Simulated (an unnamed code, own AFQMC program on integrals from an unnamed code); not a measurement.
# ZrCl (doublet): quantum Monte Carlo beside coupled cluster at distance Zr1–Cl2 = 2.304 Å, def2-SVP, part 2 of 2

unnamed code, Gaussian basis, and an in-house AFQMC program on its integrals; all values are calculated; def2-SVP, frozen cores. The steps go on from the part before.

### 8 CCSD(T) on UHF

Contents of in.yaml:

```yaml
crystal:
  periodic: [false, false, false]
  atoms:
    - {symbol: Zr, position_ang: [0.000000, 0.000000, 0.000000]}
    - {symbol: Cl, position_ang: [0.000000, 0.000000, 2.304496]}
basis:
  gaussian: {orbitals: def2-SVP}
magnetization: {spin_polarized: true, initial_magnetization: 1}
correlation: {method: ccsd_t, electrons: outside_noble_gas, hamiltonian_folder: ham}
```

The run is started by

```
$ dft run in.yaml --threads 1 --pin off --events-out ev --progress --plain --max-ram 1382MiB
```

What it wrote:

```text
Functional definition: HF
  name "HF"
  cite "Fock, Z. Phys. 61, 126 (1930) doi:10.1007/BF01340294"
  parent pbe
  exchange = exact_x
  correlation = 0
488 factors; integrals over basis functions are off by at most 1.1e-3 eV
mean field evaluation 1: about -13763.5766 eV, gradient 1.3e1 eV
mean field evaluation 2: about -13763.5825 eV, gradient 1.3e1 eV
mean field evaluation 4: about -13765.3009 eV, gradient 1.8e0 eV
mean field evaluation 8: about -13765.4584 eV, gradient 7.0e-1 eV
mean field evaluation 16: about -13765.6939 eV, gradient 2.0e-6 eV
mean field evaluation 32: about -13765.0701 eV, gradient 4.3e-2 eV
mean field evaluation 64: about -13765.2907 eV, gradient 1.8e0 eV
mean field evaluation 96: about -13765.4240 eV, gradient 1.1e0 eV
mean field evaluation 128: about -13765.2935 eV, gradient 3.4e-1 eV
mean field evaluation 160: about -13765.3436 eV, gradient 6.6e-1 eV
mean field evaluation 192: about -13765.3238 eV, gradient 1.1e-1 eV
mean field evaluation 224: about -13765.3360 eV, gradient 5.1e-1 eV
mean field evaluation 256: about -13764.8262 eV, gradient 6.4e-1 eV
mean field evaluation 288: about -13765.1112 eV, gradient 5.6e-2 eV
mean field evaluation 320: about -13765.6933 eV, gradient 5.2e-2 eV
mean field evaluation 352: about -13765.6885 eV, gradient 1.7e-1 eV
mean field evaluation 384: about -13765.0564 eV, gradient 1.9e-1 eV
mean field evaluation 416: about -13765.0189 eV, gradient 6.1e-3 eV
mean field evaluation 448: about -13765.0473 eV, gradient 1.3e0 eV
mean field evaluation 480: about -13765.0717 eV, gradient 1.6e-1 eV
mean field evaluation 512: about -13765.4308 eV, gradient 4.3e-1 eV
mean field evaluation 544: about -13764.5458 eV, gradient 1.4e0 eV
mean field evaluation 576: about -13764.7451 eV, gradient 3.6e-4 eV
mean field evaluation 608: about -13764.7997 eV, gradient 3.1e0 eV
mean field evaluation 640: about -13765.0125 eV, gradient 9.1e-4 eV
mean field evaluation 672: about -13765.1283 eV, gradient 1.0e0 eV
mean field evaluation 704: about -13765.2561 eV, gradient 2.3e-1 eV
mean field evaluation 736: about -13765.2683 eV, gradient 2.3e-1 eV
mean field evaluation 768: about -13765.1066 eV, gradient 1.9e-1 eV
mean field evaluation 800: about -13764.8521 eV, gradient 1.4e-1 eV
mean field evaluation 832: about -13765.1939 eV, gradient 8.1e-2 eV
mean field evaluation 864: about -13763.0667 eV, gradient 3.9e0 eV
mean field evaluation 896: about -13765.2848 eV, gradient 3.0e-1 eV
mean field evaluation 928: about -13765.0262 eV, gradient 1.5e0 eV
mean field evaluation 960: about -13765.3086 eV, gradient 4.3e-1 eV
mean field evaluation 992: about -13764.4848 eV, gradient 1.3e-1 eV
mean field evaluation 1024: about -13764.4676 eV, gradient 3.5e-1 eV
mean field evaluation 1056: about -13764.9291 eV, gradient 5.9e-3 eV
mean field evaluation 1088: about -13764.2532 eV, gradient 5.7e-1 eV
mean field evaluation 1120: about -13763.4766 eV, gradient 9.5e-3 eV
mean field evaluation 1152: about -13765.1084 eV, gradient 5.8e-2 eV
mean field evaluation 1184: about -13765.4236 eV, gradient 6.7e-1 eV
mean field evaluation 1216: about -13765.2999 eV, gradient 3.6e-1 eV
mean field evaluation 1248: about -13765.2403 eV, gradient 4.2e-1 eV
mean field evaluation 1280: about -13765.0951 eV, gradient 3.2e-1 eV
mean field evaluation 1312: about -13765.0568 eV, gradient 2.4e-3 eV
mean field evaluation 1344: about -13765.0515 eV, gradient 2.2e-1 eV
mean field evaluation 1376: about -13765.0647 eV, gradient 7.7e-1 eV
mean field evaluation 1408: about -13764.8905 eV, gradient 1.8e0 eV
mean field evaluation 1440: about -13764.9291 eV, gradient 4.4e-4 eV
mean field evaluation 1472: about -13765.0701 eV, gradient 1.7e-3 eV
mean field evaluation 1504: about -13765.0701 eV, gradient 2.8e-3 eV
mean field evaluation 1536: about -13764.4849 eV, gradient 6.4e-2 eV
mean field evaluation 1568: about -13764.8615 eV, gradient 7.3e-2 eV
mean field evaluation 1600: about -13764.8615 eV, gradient 7.3e-2 eV
mean field evaluation 1632: about -13764.7451 eV, gradient 1.9e-3 eV
mean field evaluation 1664: about -13763.7990 eV, gradient 2.0e-2 eV
mean field evaluation 1696: about -13765.6027 eV, gradient 1.0e0 eV
mean field evaluation 1728: about -13765.4235 eV, gradient 7.3e-1 eV
mean field evaluation 1760: about -13765.2461 eV, gradient 3.0e-1 eV
mean field evaluation 1792: about -13765.0398 eV, gradient 3.7e-1 eV
mean field evaluation 1824: about -13765.0125 eV, gradient 6.7e-4 eV
mean field evaluation 1856: about -13764.8072 eV, gradient 3.2e0 eV
mean field evaluation 1888: about -13765.0273 eV, gradient 3.2e-1 eV
mean field evaluation 1920: about -13765.4131 eV, gradient 1.9e-3 eV
mean field evaluation 1952: about -13764.9291 eV, gradient 1.4e-2 eV
mean field evaluation 1984: about -13765.1088 eV, gradient 1.5e-3 eV
mean field evaluation 2016: about -13763.3885 eV, gradient 6.9e0 eV
mean field evaluation 2048: about -13765.2866 eV, gradient 3.1e-1 eV
mean field evaluation 2080: about -13765.2900 eV, gradient 3.2e-1 eV
mean field evaluation 2112: about -13764.4682 eV, gradient 1.1e-2 eV
mean field evaluation 2144: about -13762.2045 eV, gradient 4.8e0 eV
mean field evaluation 2176: about -13763.5737 eV, gradient 2.7e-2 eV
mean field evaluation 2208: about -13761.2982 eV, gradient 6.9e0 eV
mean field evaluation 2240: about -13762.9546 eV, gradient 2.6e0 eV
mean field evaluation 2272: about -13763.1714 eV, gradient 1.2e0 eV
mean field evaluation 2304: about -13761.1239 eV, gradient 7.8e0 eV
mean field evaluation 2336: about -13765.0568 eV, gradient 4.8e-4 eV
mean field -13765.69391613 eV, -505.8799206953 hartree, gradient 9.8e-6 eV, S^2 1.401929; 44 other end points of the search recorded, 0 dependent functions left out
determinant -13765.69391613 eV, -505.8799206953 hartree, with singles and doubles -13771.11706571 eV, -506.0792177664 hartree
determinant -13765.41311304 eV, -505.8696013721 hartree, with singles and doubles -13770.75417063 eV, -506.0658816181 hartree
determinant -13765.33113035 eV, -505.8665885637 hartree, with singles and doubles -13770.72290320 eV, -506.0647325612 hartree
determinant -13765.25997008 eV, -505.8639734721 hartree, with singles and doubles -13771.05491764 eV, -506.0769338669 hartree
determinant -13765.19436544 eV, -505.8615625462 hartree, with singles and doubles -13770.54996465 eV, -506.0583771870 hartree
determinant -13765.10876587 eV, -505.8584168199 hartree, with singles and doubles -13770.40598329 eV, -506.0530859696 hartree
determinant -13765.07013707 eV, -505.8569972378 hartree, with singles and doubles -13770.38135612 eV, -506.0521809375 hartree
determinant -13765.06692098 eV, -505.8568790487 hartree, with singles and doubles -13770.40059328 eV, -506.0528878901 hartree
determinant -13765.05680932 eV, -505.8565074521 hartree, with singles and doubles -13770.35248715 eV, -506.0511200225 hartree
determinant -13765.03719725 eV, -505.8557867217 hartree, with singles and doubles -13770.38390199 eV, -506.0522744967 hartree
determinant -13765.01250307 eV, -505.8548792274 hartree, with singles and doubles -13770.34244933 eV, -506.0507511396 hartree
determinant -13764.92910940 eV, -505.8518145662 hartree, with singles and doubles -13770.30365637 eV, -506.0493255244 hartree
determinant -13764.86334313 eV, -505.8493977007 hartree, with singles and doubles -13770.63583852 eV, -506.0615329932 hartree
determinant -13764.74514858 eV, -505.8450541310 hartree, with singles and doubles -13770.04057579 eV, -506.0396574914 hartree
determinant -13764.52695564 eV, -505.8370356882 hartree, with singles and doubles -13769.85072747 eV, -506.0326806945 hartree
determinant -13764.48545115 eV, -505.8355104264 hartree, with singles and doubles -13769.96335475 eV, -506.0368196706 hartree
determinant -13764.46816756 eV, -505.8348752661 hartree, with singles and doubles -13769.77590243 eV, -506.0299309251 hartree
determinant -13764.29443368 eV, -505.8284906640 hartree, with singles and doubles -13769.75987442 eV, -506.0293419065 hartree
determinant -13763.79900056 eV, -505.8102838325 hartree, with singles and doubles -13769.04258691 eV, -506.0029820768 hartree
determinant -13763.57392821 eV, -505.8020125762 hartree, with singles and doubles -13769.23383320 eV, -506.0100102483 hartree
determinant -13763.47659224 eV, -505.7984355454 hartree, with singles and doubles -13768.78625728 eV, -505.9935621364 hartree
determinant -13763.12399502 eV, -505.7854778364 hartree, with singles and doubles -13768.56959817 eV, -505.9856000610 hartree
determinant -13762.62938951 eV, -505.7673014192 hartree, with singles and doubles -13768.08050574 eV, -505.9676262458 hartree
determinant -13765.69391613 eV, -505.8799206953 hartree, with singles and doubles -13771.16420998 eV, -506.0809502863 hartree
determinant -13765.41311304 eV, -505.8696013721 hartree, with singles and doubles -13770.77846163 eV, -506.0667742960 hartree
determinant -13765.33113035 eV, -505.8665885637 hartree, with singles and doubles -13770.94672423 eV, -506.0729578324 hartree
determinant -13765.25997008 eV, -505.8639734721 hartree, with singles and doubles -13771.11394375 eV, -506.0791030366 hartree
determinant -13764.86334313 eV, -505.8493977007 hartree, with singles and doubles -13770.73395475 eV, -506.0651386984 hartree
9 core orbitals not correlated: weight in the atoms' cores, before any rotation towards them, 0.990 or more for the frozen orbitals, at most 0.008 for the correlated occupied ones
reference -13765.69391613 eV, -505.8799206953 hartree; 6, 5 occupied and 34, 35 virtual orbitals, 488 factors
second order -4.72103490 eV of doubles, -0.00000000 eV of singles
cycle   1  -5.47029556 eV  change   -1.7e-6 eV  update   3.8e-6
perturbative correction -0.19322546 eV, -0.0071009046 hartree
Total energy: -13771.35743714 eV, -506.0880512537 hartree
```

Run time: 27 s. Hardware: 1 thread of Intel Xeon 6975P-C (Granite Rapids), shared host.

From the report: ⟨S²⟩ of the determinant 1.402 (pure doublet: 0.75); correlation -5.6635 eV; T1 0.083; largest double amplitude 0.12. The determinant of CCSD(T) (⟨S²⟩ 1.40) is far from a pure spin state, so its energy mixes those of several spin states; high orders of coupled cluster remove much of that, low ones don't.

This run also writes the integrals to the folder ham.

### 9 Phaseless AFQMC, CISD trial on UHF

It reads the integrals that the CCSD(T) run on this determinant wrote.

The run is started by

```
$ afqmc ham --method phaseless --trial cisd --walkers 60 --populations 1 --least-time 40 --time-step 0.005 --steps-per-block 50 --equilibration-blocks 40 --max-blocks 300 --target-error 0.0004 --factor-cut 1e-05 --start spin_pure --seed 1708 --release-times 0.24,0.6,1.2,2,3,4.2 --release-step 0.04 --release-every 4 --taylor-order 6
```

What it wrote:

```text
orbitals 40  electrons 6 5  factors 322 of 488
reference energy -505.87992070 Eh
CCSD correlation -0.20102930 Eh in 21 cycles, weight of the determinant in the CISD state 0.7340
energy of the start -506.041494 Eh
 block  time / (1/Eh)  mean weight  energy / Eh
     1     0.250  0.9995  -506.059519
     2     0.500  1.0018  -506.067882
     3     0.750  1.0011  -506.073852
     4     1.000  0.9985  -506.074925
     5     1.250  0.9976  -506.075077
     6     1.500  0.9993  -506.082736
     7     1.750  1.0002  -506.078171
     8     2.000  1.0000  -506.077608
     9     2.250  0.9986  -506.084614
    10     2.500  1.0019  -506.086643
    17     4.250  1.0022  -506.088794
    25     6.250  1.0019  -506.072123
    33     8.250  1.0024  -506.087114
    41    10.250  0.9986  -506.089211
    49    12.250  1.0007  -506.088517
    57    14.250  0.9996  -506.087793
    65    16.250  1.0004  -506.092987
    73    18.250  1.0023  -506.089044
    81    20.250  0.9991  -506.076485
    89    22.250  0.9997  -506.093926
    97    24.250  1.0011  -506.077087
   105    26.250  1.0020  -506.099166
   113    28.250  1.0009  -506.091602
   121    30.250  0.9988  -506.083259
   129    32.250  1.0033  -506.088618
   137    34.250  1.0019  -506.081701
   145    36.250  1.0003  -506.083088
   153    38.250  1.0006  -506.087296
   161    40.250  0.9979  -506.101865
   169    42.250  0.9996  -506.081398
   177    44.250  0.9982  -506.086377
   185    46.250  0.9988  -506.081620
   193    48.250  1.0008  -506.089362
   201    50.250  1.0007  -506.105475
   209    52.250  1.0012  -506.081746
   217    54.250  1.0007  -506.085522
   225    56.250  0.9975  -506.099376
   233    58.250  0.9998  -506.081206
   241    60.250  1.0009  -506.094034
   249    62.250  1.0002  -506.084214
   257    64.250  1.0004  -506.091743
   265    66.250  1.0009  -506.089606
   273    68.250  0.9998  -506.087141
   281    70.250  0.9985  -506.095012
   289    72.250  0.9969  -506.082062
   297    74.250  1.0003  -506.084379
   305    76.250  1.0013  -506.087407
   313    78.250  1.0005  -506.094488
   321    80.250  0.9986  -506.078570
   329    82.250  1.0025  -506.098013
   337    84.250  1.0017  -506.101503
blocks merged  error / Eh  count
     1  0.000364  300
     2  0.000420  150
     4  0.000455  75
     8  0.000521  37
    16  0.000508  18
    32  0.000391  9
released: time / (1/Eh)  energy / Eh  error  mean overlap
  0.24  -506.089585  0.000659  0.9951
  0.60  -506.089250  0.000727  0.9908
  1.20  -506.089299  0.000964  0.9831
  2.00  -506.089158  0.001270  0.9683
  3.00  -506.088280  0.001692  0.9809
  4.20  -506.089644  0.003940  1.0573
energy -506.089151 +/- 0.000521 Eh
```

Hardware: 1 thread of Intel Xeon 6975P-C (Granite Rapids), shared host.

Energy -13771.3874 ± 0.0142 eV. Caveats: constraint bias not in the error.

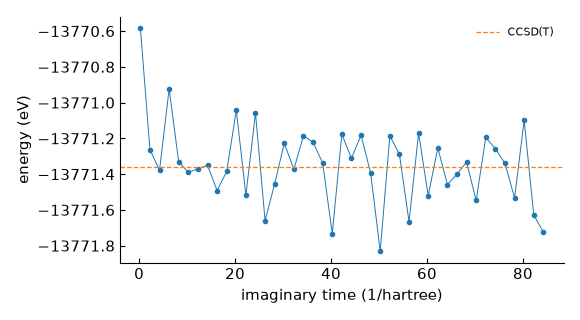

Block energies along the walk.

### 10 Phaseless AFQMC, single-determinant trial on UHF

It reads the integrals that the CCSD(T) run on this determinant wrote.

The run is started by

```
$ afqmc ham --method phaseless --trial hf --walkers 120 --populations 1 --least-time 40 --time-step 0.005 --steps-per-block 20 --equilibration-blocks 160 --max-blocks 600 --target-error 0.0012000000000000001 --factor-cut 1e-05 --start spin_pure --seed 843 --taylor-order 6
```

What it wrote:

```text
orbitals 40  electrons 6 5  factors 322 of 488
reference energy -505.87992070 Eh
CCSD correlation -0.20102930 Eh in 21 cycles, weight of the determinant in the CISD state 0.7340
energy of the start -505.881368 Eh
 block  time / (1/Eh)  mean weight  energy / Eh
     1     0.100  1.0017  -505.920221
     2     0.200  0.9996  -505.953936
     3     0.300  1.0014  -505.970353
     4     0.400  1.0012  -505.983200
     5     0.500  1.0022  -505.995063
     6     0.600  1.0000  -506.012048
     7     0.700  1.0013  -506.026303
     8     0.800  1.0010  -506.038741
     9     0.900  1.0022  -506.055433
    10     1.000  1.0008  -506.060326
    20     2.000  1.0000  -506.086938
    39     3.900  0.9989  -506.065028
    58     5.800  1.0007  -506.088817
    77     7.700  1.0006  -506.056700
    96     9.600  0.9990  -506.113188
   115    11.500  1.0006  -506.104848
   134    13.400  1.0020  -506.095256
   153    15.300  1.0014  -506.085704
   172    17.200  1.0002  -506.105226
   191    19.100  0.9981  -506.094142
   210    21.000  0.9996  -506.070706
   229    22.900  1.0004  -506.073834
   248    24.800  0.9926  -506.095836
   267    26.700  0.9987  -506.081072
   286    28.600  1.0012  -506.085509
   305    30.500  0.9983  -506.092384
   324    32.400  0.9998  -506.078290
   343    34.300  1.0015  -506.089076
   362    36.200  1.0007  -506.091455
   381    38.100  1.0025  -506.076619
   400    40.000  1.0002  -506.091173
   419    41.900  0.9984  -506.067349
   438    43.800  1.0023  -506.102368
   457    45.700  1.0008  -506.074713
   476    47.600  1.0011  -506.088777
   495    49.500  1.0002  -506.079719
   514    51.400  1.0002  -506.080338
   533    53.300  1.0005  -506.092368
   552    55.200  0.9978  -506.090187
   571    57.100  0.9997  -506.079300
   590    59.000  1.0013  -506.088816
   609    60.900  0.9969  -506.070910
   628    62.800  0.9993  -506.094351
   647    64.700  1.0007  -506.097223
   666    66.600  0.9987  -506.081870
   685    68.500  1.0007  -506.081564
   704    70.400  1.0000  -506.108912
   723    72.300  0.9992  -506.087645
   742    74.200  1.0020  -506.097848
blocks merged  error / Eh  count
     1  0.000625  600
     2  0.000815  300
     4  0.001054  150
     8  0.001306  75
    16  0.001272  37
    32  0.001469  18
    64  0.001403  9
energy -506.087053 +/- 0.001469 Eh
```

Energy -13771.3303 ± 0.0400 eV. Caveats: constraint bias not in the error.

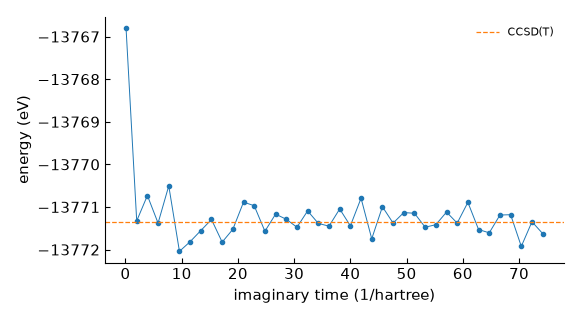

Block energies along the walk.

### 11 Free-projection AFQMC, CISD trial on UHF

It reads the integrals that the CCSD(T) run on this determinant wrote.

The run is started by

```
$ afqmc ham --method free --trial cisd --walkers 60 --time-step 0.03 --max-blocks 80 --target-error 0.0004 --factor-cut 1e-05 --seed 7466 --times 0,0.21,0.42,0.81,1.2,1.8,2.4,3 --taylor-order 8
```

What it wrote:

```text
orbitals 40  electrons 6 5  factors 322 of 488
reference energy -505.87992070 Eh
CCSD correlation -0.20102930 Eh in 21 cycles, weight of the determinant in the CISD state 0.7340
repeat  energy at the last time / Eh  error
    10  -506.090261  0.001891
    20  -506.089862  0.001414
    30  -506.089168  0.001188
    40  -506.089304  0.001071
    50  -506.089582  0.000939
    60  -506.088872  0.000956
    70  -506.089369  0.000909
    80  -506.088787  0.000883
time / (1/Eh)  energy / Eh  error  mean overlap
  0.00  -506.079860  0.000408  1.3587
  0.21  -506.083437  0.000389  1.3564
  0.42  -506.084900  0.000443  1.3587
  0.81  -506.086473  0.000471  1.3497
  1.20  -506.088790  0.000624  1.3418
  1.80  -506.089757  0.000656  1.3213
  2.40  -506.090426  0.000712  1.3085
  3.00  -506.088787  0.000883  1.3177
energy -506.088787 +/- 0.000883 Eh
```

Hardware: 1 thread of Intel Xeon 6975P-C (Granite Rapids), shared host.

Energy -13771.3774 ± 0.0240 eV. Caveats: remainder of the start not in the error; start is not spin pure; error above the target.

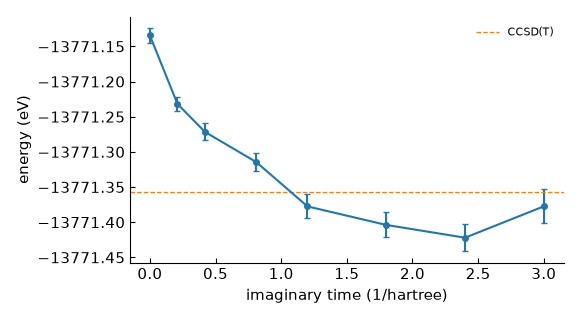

Energy against projection time, with error bars.

### 12 AFQMC on the ladder

On the UHF determinant, counted from CCSD(T) (a yardstick, not exact):

| level | energy (eV) | from CCSD(T) (kJ/mol) | statistical error (kJ/mol) |
| --- | --- | --- | --- |
| HF | -13765.6939 | +546.4 |  |
| MP2 | -13770.4150 | +90.9 |  |
| CCSD | -13771.1642 | +18.6 |  |
| CCSD(T) | -13771.3574 | 0.0 |  |
| Phaseless AFQMC, CISD trial, step 0.005, 60 walkers | -13771.3874 | -2.9 | 1.4 |
| Phaseless AFQMC, single-determinant trial, step 0.005, 120 walkers | -13771.3303 | +2.6 | 3.9 |
| Free-projection AFQMC, CISD trial, step 0.03, 60 walkers | -13771.3774 | -1.9 | 2.3 |

The functionals' totals stand on their own zeros and serve differences with other points: PBE -13792.694 eV; r2SCAN -13797.441 eV; PBE0 -13793.117 eV; B3LYP -13798.460 eV; wB97M-V -13794.790 eV; B2PLYP -13789.192 eV.

### 13 Summary of results

The summary covers parts 1 to 2.

| quantity | value |
| --- | --- |
| Phaseless AFQMC, CISD trial on UHF from CCSD(T) | -2.9 ± 1.4 kJ/mol |
| Phaseless AFQMC, single-determinant trial on UHF from CCSD(T) | +2.6 ± 3.9 kJ/mol |
| Free-projection AFQMC, CISD trial on UHF from CCSD(T) | -1.9 ± 2.3 kJ/mol |

On UHF the phaseless walk with the CISD trial lies -2.9 kJ/mol from CCSD(T), within three error bars. Free projection has no constraint; at the last time it gives -1.9 ± 2.3 kJ/mol, and from a start that isn't spin pure other spins can mix in. Error bars are statistical and leave out the constraint, the time step and what remains of the start. Zr carries a core potential, and spin-orbit coupling is left out.
